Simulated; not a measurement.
**Ge3H: single-point calculation**

The run: single-point calculation of Ge3H (slab, 8 atoms in the cell). Method and program: DFT, PBEsol, plane waves, PAW, no spin polarisation.

The structure derives from an entry of the Crystallography Open Database. Figures and captions count atoms from 1; the log counts them from 0 in places.

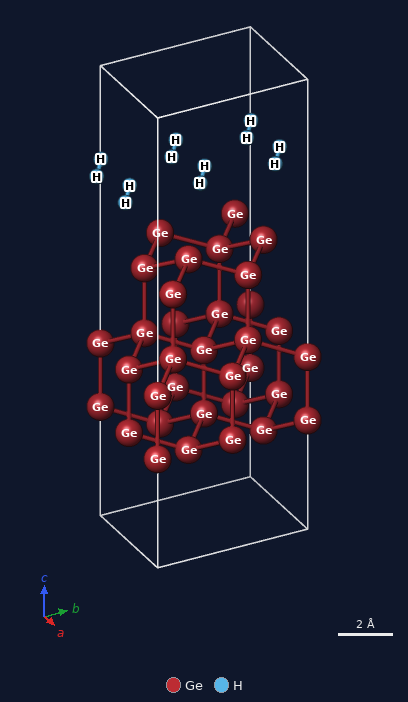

**Figure 1.** The structure as given in the input (ball-and-stick view of the 2 × 2 repeat of the cell, with the vacuum cut short, seen slightly off an axis). An atom can appear more than once, as a periodic image.

Summary

- outcome: converged
- electrons treated: 86
- free energy: −25550.2482 eV
- Fermi energy: 0.101 eV
- gap on the k-point mesh: none (metallic)
- largest force (length of the vector): 0.451 eV/Å
- hardware: 4 threads of AMD EPYC 7571, 32 GiB of memory available, shared host
- wall time: 3.6 min (CPU time 14 min)
- peak memory: 1.8 GiB

Settings chosen away from the usual ones: scf.algorithm set to direct_min.

Input
```yaml
crystal:
  lattice:
    - [4.0133694125, 0.0, 0.0]
    - [-2.0066847062, 3.475679866, 0.0]
    - [0.0, 0.0, 26.3730304074]
  atoms:
    - { symbol: Ge, position: [0.3333333333, 0.6666666667, 0.3222989496] }
    - { symbol: Ge, position: [0.0, 0.0, 0.3533619556] }
    - { symbol: Ge, position: [0.0, 0.0, 0.4465509735] }
    - { symbol: Ge, position: [0.6666047265, 0.3333927193, 0.477711706] }
    - { symbol: Ge, position: [0.6724945812, 0.3314561522, 0.5735976306] }
    - { symbol: Ge, position: [0.3393812759, 0.6646257414, 0.6029954694] }
    - { symbol: H, position: [0.1100176749, 0.9112530319, 0.6986674583] }
    - { symbol: H, position: [0.0359668818, 0.9969812025, 0.7184729793] }
basis:
  ecutwfc: 420
kpoints:
  mp_grid: { grid: [9, 9, 1] }
hamiltonian:
  xc: pbesol
scf:
  occupations: { method: gaussian, width: 0.1 }
  algorithm: direct_min
output:
  forces: true
  eigenvalues: true
efield:
  axis: 3
  dipole_correction: true
  ramp_width: 0.04
```

Run as:
```bash
dft run input.yaml --threads 4 --pin off --max-ram 10240MiB --backend cpu --events-out ev --progress --plain --runs-dir out
```

Output
```
Engine: dft, x86_64-unknown-linux-gnu
Pseudopotentials: kind: paw
Pseudopotential: Ge, paw, valence charge 14, recommended cutoff 420 eV (normal), Ge.paw
Pseudopotential: H, paw, valence charge 1, recommended cutoff 420 eV (normal), H.paw
Functional definition: PBEsol
  exchange = pbesol_x
  correlation = pbesol_c
Crystal: 8 atoms, lattice volume = 367.882 Å³
Basis set: ecut = 420 eV, 7265 PW (Γ), exchange–correlation on 54×54×360 points (8 copies of the dense FFT grid, shifted against one another)
Bands: 52, of which v1, the nominal top of the filled ones, is band 43 counted from 1 (42 counted from 0)
Symmetry: 1 space group operations
Space group: P1 (ITA 1), of the structure as read, at distance tolerance 7.2e-5 Å
k-points: 41 of 81 (time reversal used)
Non-local potential: Ge, projectors of the file, l = 0: 2, l = 1: 2, l = 2: 3, l = 3: 1
Non-local potential: H, projectors of the file, l = 0: 2, l = 1: 1
PAW form: soft (Blöchl's): semilocal exchange-correlation on the pseudo side does not see the compensation charge
PAW frozen core: Ge, regenerated for the run's functional, and the local potential with it (the file was generated under x = pbe(κ = 0.804, μ = 0.2195149727645171), c = pbe(β = 0.06672455060314922))
PAW one-centre angular grid: Ge, 590 points (default); XC on 64 Gauss nodes
PAW one-centre angular grid: H, 110 points (default); XC on 64 Gauss nodes
Initial density: superposition of atomic densities (neutral atoms: chi_scale 0, normalization atom), corrected by the library's trained network
Initial wavefunctions: pseudopotential atomic-orbital guess
Functional: x = pbesol(κ = 0.804, μ = 0.12345679012345678), c = pbesol(β = 0.046)
SCF iter   1: F=—  HF=-25550.259989 eV  |F-HF|=—  |Δ(HF+E_count)|=         —  Δρ=3.00e-3  dr2=6.07e-2  ethr=1.77e-3  p=-0.005 e·Å  D=-2.31e-3 V/Å  ΔV_dip=0.06 eV  dr2_dipole=1.43e-2  V_vac-E_F(+/−)=4.79/4.73 eV  ⟨swp⟩=9.3  Hψ=8463  notcnv=0
efield: sawtooth ramp at fractional position 0.0004 (placed from the atoms, in the widest stretch of the axis that holds none; the zero of the levels goes with the place), width 0.0400; the density the first Hamiltonian is built on has a dipole p = -0.005 e·Å; the dipole correction subtracts the counter field D = -2.31e-3 V/Å, which shifts the + side's vacuum level by +0.06 eV against the − side's; the planar-averaged density in the ramp window peaks in size at 2.0e-5 e/Å³
preconditioner: auto → LDOS  [metal: Δε(μ)=0.022 eV  Ē_g=21.777 eV  σ=0.100 eV  W_gap=0.12  n_scr=70 (ndim 8)  ℏωp=18.0 eV  f_vac=0.551  D(μ)=3.89/eV (n_scr^D=10)  β→1.0]
SCF iter   2: F=—  HF=-25550.252159 eV  |F-HF|=—  |Δ(HF+E_count)|=   7.83e-3  Δρ=1.16e-3  dr2=8.68e-3  ethr=7.06e-5  p=0.010 e·Å  D=5.11e-3 V/Å  ΔV_dip=-0.13 eV  dr2_dipole=2.20e-4  V_vac-E_F(+/−)=4.61/4.74 eV  ⟨swp⟩=4.8  Hψ=5582  notcnv=0  defer=38
SCF iter   3: F=—  HF=-25550.249113 eV  |F-HF|=—  |Δ(HF+E_count)|=   3.05e-3  Δρ=4.55e-4  dr2=8.94e-3  ethr=1.01e-5  p=0.012 e·Å  D=5.89e-3 V/Å  ΔV_dip=-0.16 eV  dr2_dipole=2.42e-3  V_vac-E_F(+/−)=4.60/4.76 eV  ⟨swp⟩=3.6  Hψ=4990  notcnv=0  defer=16
iter 4 solved again at ethr=7.26e-8 eV; its pass at ethr=1.01e-5 eV (dr2=6.24e-5 eV) is discarded
SCF iter   4: F=—  HF=-25550.248256 eV  |F-HF|=—  |Δ(HF+E_count)|=   8.57e-4  Δρ=8.30e-5  dr2=8.71e-5  ethr=7.26e-8  p=0.011 e·Å  D=5.18e-3 V/Å  ΔV_dip=-0.14 eV  dr2_dipole=1.90e-5  V_vac-E_F(+/−)=4.63/4.77 eV  ⟨swp⟩=4.0  Hψ=9928  notcnv=0  defer=2
eigensolver tolerance schedule calibrated: the retry pair's looser diagonalisation under-reported the residual by θ = 0.28 (0.13/decade); ethr = c·dr2/N_el runs at the constant in force after the calibration composes with the one it found (an armed cap, an earlier calibration), c = 5.7e-2
SCF iter   5: F=—  HF=-25550.248228 eV  |F-HF|=—  |Δ(HF+E_count)|=   2.78e-5  Δρ=1.28e-5  dr2=4.17e-7  ethr=5.79e-8  p=0.010 e·Å  D=4.79e-3 V/Å  ΔV_dip=-0.13 eV  dr2_dipole=7.15e-10  V_vac-E_F(+/−)=4.64/4.76 eV  ⟨swp⟩=3.1  Hψ=4107  notcnv=0  defer=4
SCF iter   6: F=—  HF=-25550.248229 eV  |F-HF|=—  |Δ(HF+E_count)|=   1.94e-7  Δρ=3.79e-6  dr2=3.51e-8  ethr=2.77e-10  p=0.010 e·Å  D=4.80e-3 V/Å  ΔV_dip=-0.13 eV  dr2_dipole=2.06e-13  V_vac-E_F(+/−)=4.64/4.77 eV  ⟨swp⟩=4.0  Hψ=7344  notcnv=0  defer=1
SCF iter   7: F=-25550.248228 eV  HF=-25550.248228 eV  |F-HF|=1.05e-8  |Δ(HF+E_count)|=   3.78e-8  Δρ=1.33e-6  dr2=3.49e-9  ethr=2.33e-11  p=0.010 e·Å  D=4.79e-3 V/Å  ΔV_dip=-0.13 eV  dr2_dipole=3.49e-12  V_vac-E_F(+/−)=4.64/4.77 eV  ⟨swp⟩=4.0  Hψ=6895  notcnv=0  defer=1
SCF 1 converged in 7 iterations: F = -25550.248228 eV  dr2 = 3.49e-9
  Residual-converged pass: ⟨swp⟩=2.1  Hψ=2630  notcnv=0  max |occ|·‖R‖ = 6.6e-6 eV (tolerance 6.7e-6 eV)  dr2=3.52e-9  dr2_onsite=8.08e-9  max |Δocc| = 1.9e-10
  greatest PAW one-centre occupation: 0.998 electrons in one spin orbital (limit 2), on the Ge atom at site 0 (counted from 0), in its partial waves of l = 2
```

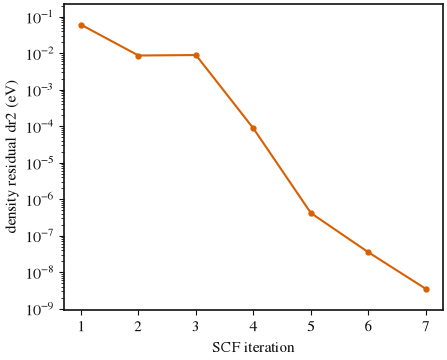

**Figure 2.** Convergence of the self-consistent field: density residual dr2 against the SCF iteration. The residual falls almost steadily, with no more than small rises.

```
SCF converged after 7 iterations
Stability not checked: this state was not tested for a lower state beside it, because a direct minimisation reached the state, and no test of it is asked (direct_minimisation; see scf.lower_state_search)
Free energy (F): -25550.248228 eV
Harris-Foulkes:  -25550.248228 eV  (|F-HF|=1.05e-8)
Internal energy: -25550.227849 eV  (E = F + TS)
E sigma→0 (E₀):  -25550.238039 eV
Entropy (-TS):   -0.020380 eV (-2.547 meV/atom)
Fermi energy:    0.101225 eV
Dipole field:    D = 0.004796 V/Å  (p = 0.009750 e·Å, saw-weighted, corrected)
Work function:   Φ+ = 4.6387 eV   Φ− = 4.7651 eV
Levels:          The Fermi level and band energies are counted from a zero that moves with the ramp; work functions are not
--- Per-component energies (eV) ---
  E_band       = -1579.400023
  E_kinetic    = 691.950879
  E_local      = -96595.599130  (includes V_loc(G=0)·N_el)
  E_nonlocal   = 2518.691162
  E_hartree    = 47041.221920
  E_xc         = -464.713550
  E_vxc        = -407.348987  (∫ρ·V_xc dr)
  E_paw        = -11869.719340  (= ΣΔE_a)
  E_vpaw       = -1870.111978  (= ΣTr[D̂ρ^β])
  E_aug_tail   = -0.000596  (compensation charges beyond the density's cutoff)
  E_efield     = 0.000023  (sawtooth field / dipole correction)
  E_vefield    = 0.564751  (∫n·V_field dr)
  E_ewald      = 33122.433165
  E_core_change = 5.507617  (= ΣΔE_core)
  E_smearing   = -0.020380  (= −TS)
  E_closure    = -0.000000  (closes the sum)
  Σ components = -25550.248228   (vs F -25550.248228, Δ=0.00e0)
--- Forces (eV/Å), atoms counted from 1 ---
  atom   1  Ge     0.00274831    -0.00067715     0.06496488
  atom   2  Ge     0.00156225    -0.00070611    -0.45123183
  atom   3  Ge    -0.00401449     0.00236504     0.38795241
  atom   4  Ge    -0.00002929    -0.00037564    -0.00204641
  atom   5  Ge     0.00078023    -0.00125042     0.00043604
  atom   6  Ge    -0.00025629     0.00128319     0.00131719
  atom   7  H     -0.00607104     0.00367797     0.00496634
  atom   8  H      0.00528099    -0.00431721    -0.00636392
  max |Σ_I F_I| component: 5.29e-6 eV/Å
--- Band table (eV; the first three rows and the last of 41) ---
  k-point 0: bands = ["-24.4171", "-24.4171", "-24.3786", "-24.3655", "-24.3553", "-24.3553", "-24.2837", "-24.2830", "-24.2418", "-24.2418", "-24.2262", "-24.2259", "-24.1898", "-24.1898", "-24.1731", "-24.1656", "-24.1655", "-24.1367", "-24.1364", "-24.1213", "-24.1094", "-24.0621", "-24.0224", "-24.0217", "-23.9904", "-23.9902", "-23.9779", "-23.9778", "-23.9457", "-23.9456", "-11.9643", "-11.2490", "-10.4978", "-6.1658", "-5.6411", "-3.8363", "-1.2160", "-0.7126", "-0.7058", "-0.2040", "-0.1990", "0.2751", "0.2795", "0.6909", "1.0416", "1.4306", "1.5835", "3.4763", "3.4843", "4.0914", "4.1259", "4.2424"]
  k-point 1: bands = ["-24.4226", "-24.4195", "-24.3840", "-24.3602", "-24.3495", "-24.3454", "-24.2863", "-24.2840", "-24.2440", "-24.2427", "-24.2233", "-24.2216", "-24.1942", "-24.1922", "-24.1762", "-24.1666", "-24.1651", "-24.1375", "-24.1303", "-24.1163", "-24.1055", "-24.0590", "-24.0320", "-24.0310", "-23.9867", "-23.9857", "-23.9853", "-23.9815", "-23.9421", "-23.9383", "-11.8313", "-11.1157", "-10.3621", "-6.1566", "-5.6209", "-3.9493", "-2.0368", "-1.8402", "-1.2745", "-1.0091", "-0.4639", "-0.2058", "0.0502", "1.2645", "1.7856", "2.1188", "2.4016", "3.4385", "3.8038", "3.9656", "4.2179", "4.4621"]
  k-point 2: bands = ["-24.4296", "-24.4238", "-24.3942", "-24.3532", "-24.3368", "-24.3236", "-24.2908", "-24.2833", "-24.2483", "-24.2457", "-24.2210", "-24.2182", "-24.2061", "-24.1958", "-24.1814", "-24.1644", "-24.1577", "-24.1413", "-24.1194", "-24.1131", "-24.0932", "-24.0484", "-24.0480", "-24.0447", "-24.0021", "-23.9980", "-23.9813", "-23.9681", "-23.9399", "-23.9267", "-11.4399", "-10.7244", "-9.9626", "-6.2957", "-5.5833", "-4.6445", "-3.6304", "-3.0791", "-2.0694", "-1.5667", "-0.9899", "-0.4414", "-0.2550", "0.7222", "2.0181", "2.3018", "2.4912", "3.7403", "4.4859", "4.8436", "4.8795", "5.0583"]
  k-point 40: bands = ["-24.4329", "-24.4274", "-24.4104", "-24.3354", "-24.3168", "-24.3021", "-24.2946", "-24.2770", "-24.2615", "-24.2528", "-24.2368", "-24.2158", "-24.2062", "-24.1915", "-24.1849", "-24.1638", "-24.1543", "-24.1431", "-24.1241", "-24.1020", "-24.0720", "-24.0646", "-24.0503", "-24.0259", "-24.0189", "-24.0052", "-23.9987", "-23.9587", "-23.9456", "-23.9072", "-10.3741", "-9.6971", "-8.8991", "-7.4039", "-6.5999", "-6.0154", "-5.4072", "-3.2065", "-2.6692", "-2.4098", "-1.9618", "-1.7639", "-0.2589", "0.4209", "2.1239", "2.5238", "2.8351", "3.1446", "4.0791", "4.8023", "5.0797", "5.7190"]
```

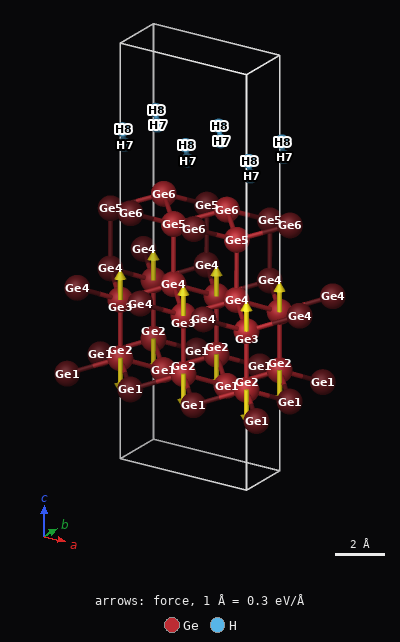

**Figure 3.** Forces on the atoms as yellow arrows (ball-and-stick view of the 2 × 1 repeat of the cell, with the vacuum cut short, seen slightly off an axis; neighbours outside the cell are drawn fainter; atoms are numbered from 1 in the order of the input); the smallest are left out. The largest act on Ge2 (0.45 eV/Å); Ge3 (0.39 eV/Å). The geometry is not a stationary point of this energy.

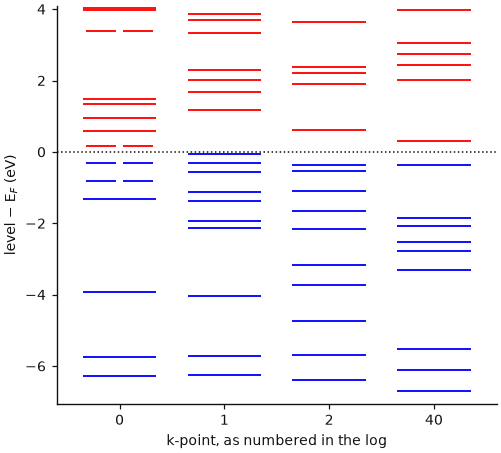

**Figure 4.** Kohn–Sham levels near the Fermi level (dotted) at the few k-points that the log prints; levels within 0.02 eV of each other stand side by side. The system is metallic on the full mesh.
